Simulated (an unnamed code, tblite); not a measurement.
**The cluster PdI₂: a ladder of methods and basis sets**

Aim: run the singlet of the cluster PdI₂ at one geometry on many levels, and compare frontier levels, spin and run time.

The runs use the unnamed code, Gaussian basis; as each input shows.

Levels to be run: GFN1-xTB, GFN2-xTB, PBE-D4/def2-TZVP, r2SCAN-D4/def2-TZVP, LDA/def2-TZVP, CAM-B3LYP-D4/def2-TZVP, HSE06-D4/def2-TZVP, ωB97M-V/def2-TZVP, revPBE-D4/def2-TZVP, PBE+5HF/def2-TZVP, PBE+10HF/def2-TZVP, PBE+15HF/def2-TZVP, PBE+35HF/def2-TZVP, PBE+50HF/def2-TZVP, PBE-D4/def2-SVP, PBE0-D4/def2-SVP, PBE0-D4/def2-TZVPD, PBE-D4/def2-TZVPD, r2SCAN-D4/def2-TZVPD, CCSD(T)/def2-TZVPP, MP2/def2-TZVP.

7 further runs of the same task are left out: 2 that didn't finish, 5 set aside as unsound or not needed.

**1. The geometry**

The geometry is that of the singlet, from an earlier relaxation (r2SCAN-D4/def2-TZVP). At that level it is the lowest of the isomers that a small search found.

3 atoms, charge 0, spin multiplicity 1.

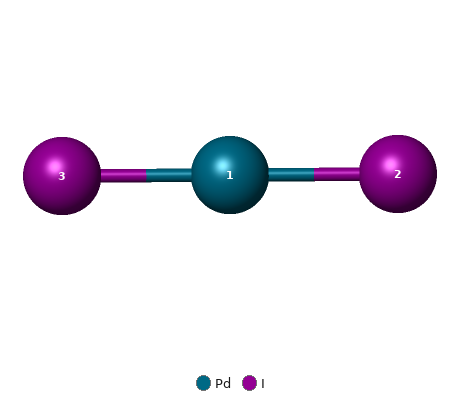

The geometry (palladium blue, iodine purple); atoms are numbered from 1 in the order of the file.

I, Pd take a core potential in the def2 sets. No spin-orbit coupling is included.

PBE0-D4/def2-TZVP was run before; its log isn't repeated, and its numbers join the tables.

**2. GFN1-xTB**

Tight binding, by tblite at 300 K electronic temperature and without a spin-polarisation term:

```python
tblite.interface.Calculator('GFN1-xTB', numbers, positions, charge=0, uhf=0).singlepoint()
```

Energy -335.9952 eV, HOMO -10.77 eV, LUMO -3.27 eV.

**3. GFN2-xTB**

Tight binding, by tblite at 300 K electronic temperature and without a spin-polarisation term:

```python
tblite.interface.Calculator('GFN2-xTB', numbers, positions, charge=0, uhf=0).singlepoint()
```

Energy -332.4890 eV, HOMO -11.38 eV, LUMO -3.19 eV.

**4. PBE-D4/def2-TZVP**

start.molden holds the orbitals of an earlier run on this state, given as this run's starting guess.

in.yaml reads:

```yaml
crystal:
  periodic: [false, false, false]
  atoms:
    - {symbol: Pd, position_ang: [-0.000481, 0.000188, 0.000376]}
    - {symbol: I, position_ang: [-0.987503, 1.265839, -1.906727]}
    - {symbol: I, position_ang: [0.987985, -1.266027, 1.906350]}
basis:
  gaussian: {orbitals: def2-TZVP, initial_orbitals: start.molden}
hamiltonian: {xc: pbe, dispersion: d4}
scf: {omitted_lower_state_checks: [starts]}
output: {orbitals: {seedname: orbitals}}
```

Launch:

```bash
dft run in.yaml --threads 4 --pin off --events-out ev --progress --plain --max-ram 3916MiB
```

Log:

```text
Functional definition: PBE
  name "PBE"
  cite "Perdew, Burke & Ernzerhof, Phys. Rev. Lett. 77, 3865 (1996) doi:10.1103/PhysRevLett.77.3865"
  parent pbe
  parameter kappa = 0.804
  parameter beta = 0.06672455060314922
  exchange = pbe_x(kappa = kappa, mu = beta*pi^2/3)
  correlation = pbe_c(beta = beta)
these checks for a lower state are left out or cut short: starts
1093 factors; their error is unknown
mean field evaluation 1: about -19683.6861 eV, gradient 6.7e0 eV
mean field evaluation 2: about -19683.8205 eV, gradient 2.8e-1 eV
mean field evaluation 4: about -19683.8378 eV, gradient 5.8e-2 eV
mean field evaluation 8: about -19683.8200 eV, gradient 5.2e-3 eV
mean field evaluation 16: about -19683.8200 eV, gradient 2.6e-4 eV
mean field -19683.82000292 eV, -723.3670429347 hartree, gradient 2.8e-6 eV, S^2 0.000000; 0 other end points of the search recorded, 0 dependent functions left out
reference -19683.82003716 eV, -723.3670441932 hartree; 34, 34 occupied and 106, 106 virtual orbitals, 1093 factors
Total energy: -19683.93424082 eV, -723.3712411005 hartree
Checks for a lower state left out: starts
```

It took 8.5 s on 4 threads of Arm Neoverse N1, shared host.

Report: HOMO -5.92 eV, LUMO -6.41 eV. Doubts: an empty level lies below a filled one.

**5. r2SCAN-D4/def2-TZVP**

in.yaml, as its differences from that of step 4:

```diff
@@ -8,3 +8,3 @@
   gaussian: {orbitals: def2-TZVP, initial_orbitals: start.molden}
-hamiltonian: {xc: pbe, dispersion: d4}
+hamiltonian: {xc: r2scan, dispersion: d4}
 scf: {omitted_lower_state_checks: [starts]}
```

Same command.

Log, shortened:

```text
Functional definition: r2SCAN
  name "r2SCAN"
  cite "Furness, Kaplan, Ning, Perdew & Sun, J. Phys. Chem. Lett. 11, 8208 (2020) doi:10.1021/acs.jpclett.0c02405"
  cite "Furness, Kaplan, Ning, Perdew & Sun, J. Phys. Chem. Lett. 11, 9248 (2020) doi:10.1021/acs.jpclett.0c03077"
  parent r2scan
[...]
1093 factors; their error is unknown
[...]
mean field -19691.22391518 eV, -723.6391316920 hartree, gradient 9.9e-6 eV, S^2 0.000000; 0 other end points of the search recorded, 0 dependent functions left out
reference -19691.22392574 eV, -723.6391320800 hartree; 34, 34 occupied and 106, 106 virtual orbitals, 1093 factors
Total energy: -19691.24709259 eV, -723.6399834461 hartree
Checks for a lower state left out: starts
```

Run time: 21 s. Hardware: 4 threads of Arm Neoverse N1, shared host.

Report: HOMO -6.20 eV, LUMO -6.56 eV. Doubts: an empty level lies below a filled one.

**6. LDA/def2-TZVP**

in.yaml, as its differences from that of step 5:

```diff
@@ -8,3 +8,3 @@
   gaussian: {orbitals: def2-TZVP, initial_orbitals: start.molden}
-hamiltonian: {xc: r2scan, dispersion: d4}
+hamiltonian: {xc: lda}
 scf: {omitted_lower_state_checks: [starts]}
```

Launched as before.

Log:

```text
Functional definition: SPW92
  name "SPW92"
  cite "Dirac, Proc. Camb. Phil. Soc. 26, 376 (1930) doi:10.1017/S0305004100016108"
  cite "Slater, Phys. Rev. 81, 385 (1951) doi:10.1103/PhysRev.81.385"
  cite "Perdew & Wang, Phys. Rev. B 45, 13244 (1992) doi:10.1103/PhysRevB.45.13244"
  exchange = slater_x
  correlation = pw_c
these checks for a lower state are left out or cut short: starts
1093 factors; their error is unknown
mean field evaluation 1: about -19655.1402 eV, gradient 1.4e1 eV
mean field evaluation 2: about -19655.4770 eV, gradient 4.3e-1 eV
mean field evaluation 4: about -19655.5144 eV, gradient 1.3e-1 eV
mean field evaluation 8: about -19655.4975 eV, gradient 2.3e-2 eV
mean field evaluation 16: about -19655.4975 eV, gradient 6.2e-4 eV
mean field -19655.49751378 eV, -722.3262106567 hartree, gradient 3.8e-6 eV, S^2 0.000000; 0 other end points of the search recorded, 0 dependent functions left out
reference -19655.49754620 eV, -722.3262118483 hartree; 34, 34 occupied and 106, 106 virtual orbitals, 1093 factors
Total energy: -19655.49754620 eV, -722.3262118483 hartree
Checks for a lower state left out: starts
```

Run time: 4.6 s. Hardware: 4 threads of Arm Neoverse N1, shared host.

From the report: HOMO -6.08 eV, LUMO -6.64 eV. Doubts: an empty level lies below a filled one.

**7. CAM-B3LYP-D4/def2-TZVP**

in.yaml, as its differences from that of step 6:

```diff
@@ -8,3 +8,3 @@
   gaussian: {orbitals: def2-TZVP, initial_orbitals: start.molden}
-hamiltonian: {xc: lda}
+hamiltonian: {xc: {name: CAM-B3LYP}, dispersion: d4}
 scf: {omitted_lower_state_checks: [starts]}
```

The command is unchanged.

Log, shortened:

```text
Functional definition: CAM-B3LYP
  name "CAM-B3LYP"
  cite "Yanai, Tew & Handy, Chem. Phys. Lett. 393, 51 (2004) doi:10.1016/j.cplett.2004.06.011"
  cite "Iikura, Tsuneda, Yanai & Hirao, J. Chem. Phys. 115, 3540 (2001) doi:10.1063/1.1383587"
  cite "Becke, Phys. Rev. A 38, 3098 (1988) doi:10.1103/PhysRevA.38.3098"
  cite "Lee, Yang & Parr, Phys. Rev. B 37, 785 (1988) doi:10.1103/PhysRevB.37.785"
  cite "Vosko, Wilk & Nusair, Can. J. Phys. 58, 1200 (1980) doi:10.1139/p80-159"
[...]
  # Exact exchange under (alpha + beta erf(omega r))/r, Becke's under what is left of 1/r.
[...]
1181 factors; their error is unknown
240 factors; integrals over basis functions are off by at most 7.9e-5 eV
[...]
mean field -19682.24282538 eV, -723.3090827294 hartree, gradient 4.3e-6 eV, S^2 0.000000; 0 other end points of the search recorded, 0 dependent functions left out
reference -19682.24292935 eV, -723.3090865503 hartree; 34, 34 occupied and 106, 106 virtual orbitals, 1181 factors
Total energy: -19682.35178843 eV, -723.3130870476 hartree
Checks for a lower state left out: starts
```

Wall time 19 s (4 threads of Arm Neoverse N1, shared host).

Report: HOMO -8.57 eV, LUMO -5.07 eV.

**8. HSE06-D4/def2-TZVP**

in.yaml, as its differences from that of step 7:

```diff
@@ -8,3 +8,3 @@
   gaussian: {orbitals: def2-TZVP, initial_orbitals: start.molden}
-hamiltonian: {xc: {name: CAM-B3LYP}, dispersion: d4}
+hamiltonian: {xc: hse06, dispersion: d4}
 scf: {omitted_lower_state_checks: [starts]}
```

Launched as before.

Log, shortened:

```text
Functional definition: HSE06
  name "HSE06"
  cite "Heyd, Scuseria & Ernzerhof, J. Chem. Phys. 118, 8207 (2003) doi:10.1063/1.1564060"
  cite "Krukau, Vydrov, Izmaylov & Scuseria, J. Chem. Phys. 125, 224106 (2006) doi:10.1063/1.2404663"
  cite "Heyd & Scuseria, J. Chem. Phys. 120, 7274 (2004) doi:10.1063/1.1668634"
  cite "Ernzerhof & Perdew, J. Chem. Phys. 109, 3313 (1998) doi:10.1063/1.476928"
  cite "Perdew, Burke & Ernzerhof, Phys. Rev. Lett. 77, 3865 (1996) doi:10.1103/PhysRevLett.77.3865"
  parent pbe
[...]
  # The whole range is PBE's own exchange, as in plane waves. The composition of these papers is wPBEh.
[...]
1241 factors; their error is unknown
70 factors; integrals over basis functions are off by at most 3.0e-5 eV
[...]
mean field -19683.75746117 eV, -723.3647445679 hartree, gradient 1.1e-6 eV, S^2 0.000000; 0 other end points of the search recorded, 0 dependent functions left out
reference -19683.75749513 eV, -723.3647458160 hartree; 34, 34 occupied and 106, 106 virtual orbitals, 1241 factors
Total energy: -19683.85529865 eV, -723.3683400292 hartree
Checks for a lower state left out: starts
```

Run time: 16 s. Hardware: 4 threads of Arm Neoverse N1, shared host.

From the report: HOMO -6.90 eV, LUMO -6.27 eV.

**9. ωB97M-V/def2-TZVP**

in.yaml, as its differences from that of step 8:

```diff
@@ -8,3 +8,3 @@
   gaussian: {orbitals: def2-TZVP, initial_orbitals: start.molden}
-hamiltonian: {xc: hse06, dispersion: d4}
+hamiltonian: {xc: {name: wB97M-V}}
 scf: {omitted_lower_state_checks: [starts]}
```

Launched as before.

Log, shortened:

```text
Functional definition: wB97M-V
  name "wB97M-V"
  cite "Mardirossian & Head-Gordon, J. Chem. Phys. 144, 214110 (2016) doi:10.1063/1.4952647"
  cite "Becke, J. Chem. Phys. 107, 8554 (1997) doi:10.1063/1.475007"
  cite "Vydrov & Van Voorhis, J. Chem. Phys. 133, 244103 (2010) doi:10.1063/1.3521275"
  # Of w^i u^j: cxij and so on, Table III.
[...]
  gx(w, u) = 1 - cx + cx01*u + cx10*w
  gss(w, u) = css00 + css04*u^4 + css10*w + css20*w^2 + css43*w^4*u^3
  gos(w, u) = cos00 + cos10*w + (cos20 + cos21*u)*w^2 + (cos60 + cos61*u)*w^6
[...]
      + integral(e_c_pw_mod_opposite_spin*gos(b97_w_opposite, b97_u_opposite)) + vv10(b, c)
[...]
1137 factors; their error is unknown
225 factors; integrals over basis functions are off by at most 4.5e-5 eV
[...]
mean field -19680.02667627 eV, -723.2276407516 hartree, gradient 7.0e-6 eV, S^2 0.000000; 0 other end points of the search recorded, 0 dependent functions left out
reference -19680.02671769 eV, -723.2276422740 hartree; 34, 34 occupied and 106, 106 virtual orbitals, 1137 factors
Total energy: -19680.02671769 eV, -723.2276422740 hartree
Checks for a lower state left out: starts
```

Run time: 77 s. Hardware: 4 threads of Arm Neoverse N1, shared host; peak memory 0.6 GiB.

HOMO -9.48 eV, LUMO -4.20 eV.

**10. revPBE-D4/def2-TZVP**

in.yaml, as its differences from that of step 9:

```diff
@@ -8,3 +8,3 @@
   gaussian: {orbitals: def2-TZVP, initial_orbitals: start.molden}
-hamiltonian: {xc: {name: wB97M-V}}
+hamiltonian: {xc: {name: revPBE}, dispersion: d4}
 scf: {omitted_lower_state_checks: [starts]}
```

The command is unchanged.

Log:

```text
Functional definition: revPBE
  name "revPBE"
  cite "Zhang & Yang, Phys. Rev. Lett. 80, 890 (1998) doi:10.1103/PhysRevLett.80.890"
  cite "Perdew, Burke & Ernzerhof, Phys. Rev. Lett. 77, 3865 (1996) doi:10.1103/PhysRevLett.77.3865"
  parameter kappa = 1.245
  parameter beta = 0.06672455060314922
  exchange = pbe_x(kappa = kappa, mu = beta*pi^2/3)
  correlation = pbe_c(beta = beta)
these checks for a lower state are left out or cut short: starts
1093 factors; their error is unknown
mean field evaluation 1: about -19687.6616 eV, gradient 7.5e0 eV
mean field evaluation 2: about -19687.7687 eV, gradient 2.6e-1 eV
mean field evaluation 4: about -19687.7832 eV, gradient 4.2e-2 eV
mean field evaluation 8: about -19687.7653 eV, gradient 1.1e-4 eV
mean field evaluation 16: about -19687.7653 eV, gradient 6.5e-4 eV
mean field -19687.76529507 eV, -723.5120297470 hartree, gradient 1.3e-6 eV, S^2 0.000000; 0 other end points of the search recorded, 0 dependent functions left out
reference -19687.76533785 eV, -723.5120313194 hartree; 34, 34 occupied and 106, 106 virtual orbitals, 1093 factors
Total energy: -19687.97260233 eV, -723.5196481485 hartree
Checks for a lower state left out: starts
```

It took 9 s on 4 threads of Arm Neoverse N1, shared host.

HOMO -5.87 eV, LUMO -6.34 eV. Doubts: an empty level lies below a filled one.

**11. PBE+5HF/def2-TZVP**

in.yaml, as its differences from that of step 10:

```diff
@@ -8,3 +8,3 @@
   gaussian: {orbitals: def2-TZVP, initial_orbitals: start.molden}
-hamiltonian: {xc: {name: revPBE}, dispersion: d4}
+hamiltonian: {xc: {text: "exchange = 0.95*pbe_x + 0.05*exact_x\ncorrelation = pbe_c"}}
 scf: {omitted_lower_state_checks: [starts]}
```

The command is unchanged.

Log:

```text
Functional definition: unnamed
  exchange = 0.95*pbe_x + 0.05*exact_x
  correlation = pbe_c
these checks for a lower state are left out or cut short: starts
1093 factors; their error is unknown
mean field evaluation 1: about -19683.5969 eV, gradient 5.3e0 eV
mean field evaluation 2: about -19683.6844 eV, gradient 2.0e-1 eV
mean field evaluation 4: about -19683.6950 eV, gradient 2.9e-2 eV
mean field evaluation 8: about -19683.7996 eV, gradient 4.2e-5 eV
mean field evaluation 16: about -19683.7996 eV, gradient 1.3e-3 eV
mean field -19683.79956281 eV, -723.3662917748 hartree, gradient 3.1e-6 eV, S^2 0.000000; 0 other end points of the search recorded, 0 dependent functions left out
reference -19683.79959531 eV, -723.3662929691 hartree; 34, 34 occupied and 106, 106 virtual orbitals, 1093 factors
Total energy: -19683.79959531 eV, -723.3662929691 hartree
Checks for a lower state left out: starts
```

Run time: 13 s. Hardware: 4 threads of Arm Neoverse N1, shared host.

HOMO -6.20 eV, LUMO -6.32 eV. Doubts: an empty level lies below a filled one.

**12. PBE+10HF/def2-TZVP**

in.yaml, as its differences from that of step 11:

```diff
@@ -8,3 +8,3 @@
   gaussian: {orbitals: def2-TZVP, initial_orbitals: start.molden}
-hamiltonian: {xc: {text: "exchange = 0.95*pbe_x + 0.05*exact_x\ncorrelation = pbe_c"}}
+hamiltonian: {xc: {text: "exchange = 0.90*pbe_x + 0.10*exact_x\ncorrelation = pbe_c"}}
 scf: {omitted_lower_state_checks: [starts]}
```

Launched as before.

Log:

```text
Functional definition: unnamed
  exchange = 0.90*pbe_x + 0.10*exact_x
  correlation = pbe_c
these checks for a lower state are left out or cut short: starts
1093 factors; their error is unknown
mean field evaluation 1: about -19683.5076 eV, gradient 3.9e0 eV
mean field evaluation 2: about -19683.5580 eV, gradient 1.2e-1 eV
mean field evaluation 4: about -19683.7898 eV, gradient 1.3e-1 eV
mean field evaluation 8: about -19683.7900 eV, gradient 3.6e-5 eV
mean field evaluation 16: about -19683.7900 eV, gradient 1.4e-5 eV
mean field -19683.78998899 eV, -723.3659399432 hartree, gradient 4.5e-6 eV, S^2 0.000000; 0 other end points of the search recorded, 0 dependent functions left out
reference -19683.79001972 eV, -723.3659410726 hartree; 34, 34 occupied and 106, 106 virtual orbitals, 1093 factors
Total energy: -19683.79001972 eV, -723.3659410726 hartree
Checks for a lower state left out: starts
```

Run time: 12 s. Hardware: 4 threads of Arm Neoverse N1, shared host.

From the report: HOMO -6.48 eV, LUMO -6.22 eV.

**13. PBE+15HF/def2-TZVP**

in.yaml, as its differences from that of step 12:

```diff
@@ -8,3 +8,3 @@
   gaussian: {orbitals: def2-TZVP, initial_orbitals: start.molden}
-hamiltonian: {xc: {text: "exchange = 0.90*pbe_x + 0.10*exact_x\ncorrelation = pbe_c"}}
+hamiltonian: {xc: {text: "exchange = 0.85*pbe_x + 0.15*exact_x\ncorrelation = pbe_c"}}
 scf: {omitted_lower_state_checks: [starts]}
```

Launched as before.

Log:

```text
Functional definition: unnamed
  exchange = 0.85*pbe_x + 0.15*exact_x
  correlation = pbe_c
these checks for a lower state are left out or cut short: starts
1137 factors; their error is unknown
mean field evaluation 1: about -19683.4183 eV, gradient 2.5e0 eV
mean field evaluation 2: about -19683.4415 eV, gradient 7.4e-2 eV
mean field evaluation 4: about -19683.7918 eV, gradient 4.2e-2 eV
mean field evaluation 8: about -19683.7918 eV, gradient 1.6e-5 eV
mean field evaluation 16: about -19683.7918 eV, gradient 4.5e-5 eV
mean field -19683.79183622 eV, -723.3660078276 hartree, gradient 8.1e-6 eV, S^2 0.000000; 0 other end points of the search recorded, 0 dependent functions left out
reference -19683.79186519 eV, -723.3660088922 hartree; 34, 34 occupied and 106, 106 virtual orbitals, 1137 factors
Total energy: -19683.79186519 eV, -723.3660088922 hartree
Checks for a lower state left out: starts
```

Wall time 13 s (4 threads of Arm Neoverse N1, shared host).

Report: HOMO -6.76 eV, LUMO -6.12 eV.

**14. PBE+35HF/def2-TZVP**

in.yaml, as its differences from that of step 13:

```diff
@@ -8,3 +8,3 @@
   gaussian: {orbitals: def2-TZVP, initial_orbitals: start.molden}
-hamiltonian: {xc: {text: "exchange = 0.85*pbe_x + 0.15*exact_x\ncorrelation = pbe_c"}}
+hamiltonian: {xc: {text: "exchange = 0.65*pbe_x + 0.35*exact_x\ncorrelation = pbe_c"}}
 scf: {omitted_lower_state_checks: [starts]}
```

Same command.

Log:

```text
Functional definition: unnamed
  exchange = 0.65*pbe_x + 0.35*exact_x
  correlation = pbe_c
these checks for a lower state are left out or cut short: starts
1325 factors; their error is unknown
mean field evaluation 1: about -19683.0613 eV, gradient 3.5e0 eV
mean field evaluation 2: about -19683.0902 eV, gradient 8.8e-2 eV
mean field evaluation 4: about -19683.9278 eV, gradient 3.8e-2 eV
mean field evaluation 8: about -19683.9279 eV, gradient 3.3e-5 eV
mean field evaluation 16: about -19683.9279 eV, gradient 3.6e-5 eV
mean field -19683.92786994 eV, -723.3710069749 hartree, gradient 8.1e-6 eV, S^2 0.000000; 0 other end points of the search recorded, 0 dependent functions left out
reference -19683.92789196 eV, -723.3710077838 hartree; 34, 34 occupied and 106, 106 virtual orbitals, 1325 factors
Total energy: -19683.92789196 eV, -723.3710077838 hartree
Checks for a lower state left out: starts
```

Run time: 15 s. Hardware: 4 threads of Arm Neoverse N1, shared host.

HOMO -7.80 eV, LUMO -5.71 eV.

**15. PBE+50HF/def2-TZVP**

in.yaml, as its differences from that of step 14:

```diff
@@ -8,3 +8,3 @@
   gaussian: {orbitals: def2-TZVP, initial_orbitals: start.molden}
-hamiltonian: {xc: {text: "exchange = 0.65*pbe_x + 0.35*exact_x\ncorrelation = pbe_c"}}
+hamiltonian: {xc: {text: "exchange = 0.50*pbe_x + 0.50*exact_x\ncorrelation = pbe_c"}}
 scf: {omitted_lower_state_checks: [starts]}
```

The command is unchanged.

Log:

```text
Functional definition: unnamed
  exchange = 0.50*pbe_x + 0.50*exact_x
  correlation = pbe_c
these checks for a lower state are left out or cut short: starts
1365 factors; their error is unknown
mean field evaluation 1: about -19682.7935 eV, gradient 7.8e0 eV
mean field evaluation 2: about -19682.9554 eV, gradient 3.4e-1 eV
mean field evaluation 4: about -19682.9913 eV, gradient 3.1e-3 eV
mean field evaluation 8: about -19684.1883 eV, gradient 3.1e-3 eV
mean field evaluation 16: about -19684.1883 eV, gradient 8.4e-6 eV
mean field -19684.18828467 eV, -723.3805770395 hartree, gradient 8.4e-6 eV, S^2 0.000000; 0 other end points of the search recorded, 0 dependent functions left out
reference -19684.18830148 eV, -723.3805776575 hartree; 34, 34 occupied and 106, 106 virtual orbitals, 1365 factors
Total energy: -19684.18830148 eV, -723.3805776575 hartree
Checks for a lower state left out: starts
```

It took 16 s on 4 threads of Arm Neoverse N1, shared host.

HOMO -8.52 eV, LUMO -5.36 eV.

**16. PBE-D4/def2-SVP**

in.yaml, as its differences from that of step 15:

```diff
@@ -7,4 +7,4 @@
 basis:
-  gaussian: {orbitals: def2-TZVP, initial_orbitals: start.molden}
-hamiltonian: {xc: {text: "exchange = 0.50*pbe_x + 0.50*exact_x\ncorrelation = pbe_c"}}
+  gaussian: {orbitals: def2-SVP, initial_orbitals: start.molden}
+hamiltonian: {xc: pbe, dispersion: d4}
 scf: {omitted_lower_state_checks: [starts]}
```

The command is unchanged.

Log:

```text
Functional definition: PBE
  name "PBE"
  cite "Perdew, Burke & Ernzerhof, Phys. Rev. Lett. 77, 3865 (1996) doi:10.1103/PhysRevLett.77.3865"
  parent pbe
  parameter kappa = 0.804
  parameter beta = 0.06672455060314922
  exchange = pbe_x(kappa = kappa, mu = beta*pi^2/3)
  correlation = pbe_c(beta = beta)
these checks for a lower state are left out or cut short: starts
916 factors; their error is unknown
mean field evaluation 1: about -19682.1261 eV, gradient 2.9e1 eV
mean field evaluation 2: about -19682.3233 eV, gradient 5.6e-1 eV
mean field evaluation 4: about -19682.3564 eV, gradient 1.1e-1 eV
mean field evaluation 8: about -19682.3460 eV, gradient 3.9e-3 eV
mean field evaluation 16: about -19682.3460 eV, gradient 1.8e-4 eV
mean field -19682.34602001 eV, -723.3128750619 hartree, gradient 5.3e-6 eV, S^2 0.000000; 0 other end points of the search recorded, 0 dependent functions left out
reference -19682.34605730 eV, -723.3128764326 hartree; 34, 34 occupied and 49, 49 virtual orbitals, 916 factors
Total energy: -19682.46026097 eV, -723.3170733399 hartree
Checks for a lower state left out: starts
```

Wall time 5 s (4 threads of Arm Neoverse N1, shared host).

HOMO -5.85 eV, LUMO -6.38 eV. Doubts: an empty level lies below a filled one.

**17. PBE0-D4/def2-SVP**

in.yaml, as its differences from that of step 16:

```diff
@@ -8,3 +8,3 @@
   gaussian: {orbitals: def2-SVP, initial_orbitals: start.molden}
-hamiltonian: {xc: pbe, dispersion: d4}
+hamiltonian: {xc: pbe0, dispersion: d4}
 scf: {omitted_lower_state_checks: [starts]}
```

The command is unchanged.

Log, shortened:

```text
Functional definition: PBE0
  name "PBE0"
  cite "Adamo & Barone, J. Chem. Phys. 110, 6158 (1999) doi:10.1063/1.478522"
  cite "Perdew, Burke & Ernzerhof, Phys. Rev. Lett. 77, 3865 (1996) doi:10.1103/PhysRevLett.77.3865"
  parent pbe
[...]
1000 factors; integrals over basis functions are off by at most 2.6e-4 eV
[...]
mean field -19682.43777198 eV, -723.3162468847 hartree, gradient 2.3e-6 eV, S^2 0.000000; 0 other end points of the search recorded, 0 dependent functions left out
reference -19682.43780021 eV, -723.3162479224 hartree; 34, 34 occupied and 49, 49 virtual orbitals, 1000 factors
Total energy: -19682.53764122 eV, -723.3199170116 hartree
Checks for a lower state left out: starts
```

It took 8.6 s on 4 threads of Arm Neoverse N1, shared host.

HOMO -7.26 eV, LUMO -5.92 eV.

(Part 1 of 2 ends here.)
